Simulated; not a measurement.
# Vibrational modes of Be₃N₂

Be₃N₂ in the trigonal space group R3m, a = 2.835 Å and c = 14.557 Å. The arrows show how the atoms move in one of the vibrations at the zone centre; half a period later all arrows turn round. Modes computed with PBEsol by linear response, at the computed lattice constants.

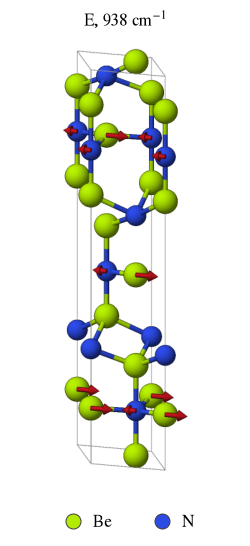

The E mode at 938 cm⁻¹ is twofold, so the motion can also point elsewhere; in it Be has 62 % of the kinetic energy. It is active in infrared absorption and Raman scattering. The electric field that a polar vibration sets up near the zone centre splits off a longitudinal mode at a higher frequency, which isn't drawn here.

The run says nothing on whether this crystal structure is the stable one.

The run (DFPT phonons and Raman tensors, PBEsol, Be3N2, 5 atoms, k-mesh 9×9×9, cutoff 420 eV) took 2.2 min on 4 threads of Arm Neoverse V2, shared host.
